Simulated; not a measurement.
# Effective band structure of TaNi₃

TaNi₃ in the orthorhombic space group Fmmm; a = 5.093 Å, b = 5.102 Å and c = 7.409 Å. Its primitive cell is four times as large as that of a simpler lattice with one atom a cell, if the elements that take turns on its sites are counted as one. Each dot is a state; its area is the share of a small-cell state that it holds at that k. Calculated with the r²SCAN functional (a plane-wave cutoff of 500 eV and 10 × 10 × 10 k-points). Zero is the Fermi level. Labels are those of the small cell's zone, taken as ideal and cubic; the true cell departs from that a little, so points that a cubic lattice makes alike can differ here.

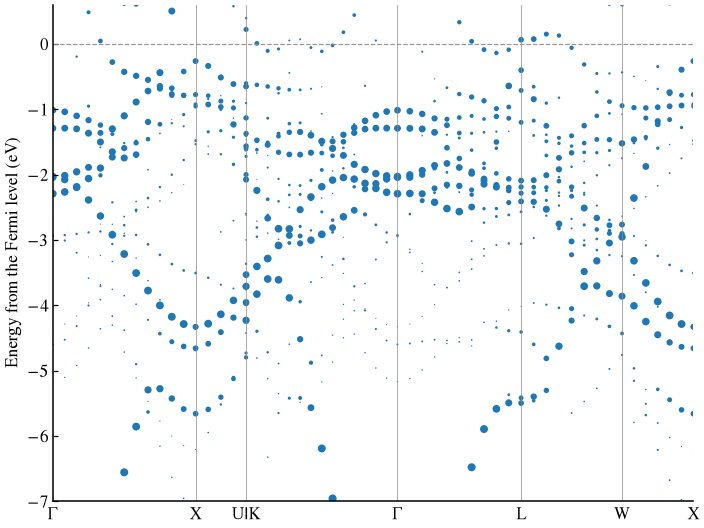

Between −5.0 eV and the Fermi level, 18 % of the weight lies in levels that hold at least 0.8 of a state (levels at one energy counted together), and 38 % in levels under half. Some bands run through, others break up into pieces. Deeper bands aren't counted, and may be mixed less or more.

The run has no spin–orbit coupling, which matters for Ta. Whether TaNi₃ takes this structure at room conditions isn't tested here.

Cost of the run (SCF, states at listed k-points, bands and DOS, r2SCAN, spin-polarised, TaNi3, 4 atoms, k-mesh 10×10×10, cutoff 500 eV, dense mesh 14×14×14): 50 s of wall time on 4 threads of Intel Xeon Platinum 8488C (Sapphire Rapids), shared host.
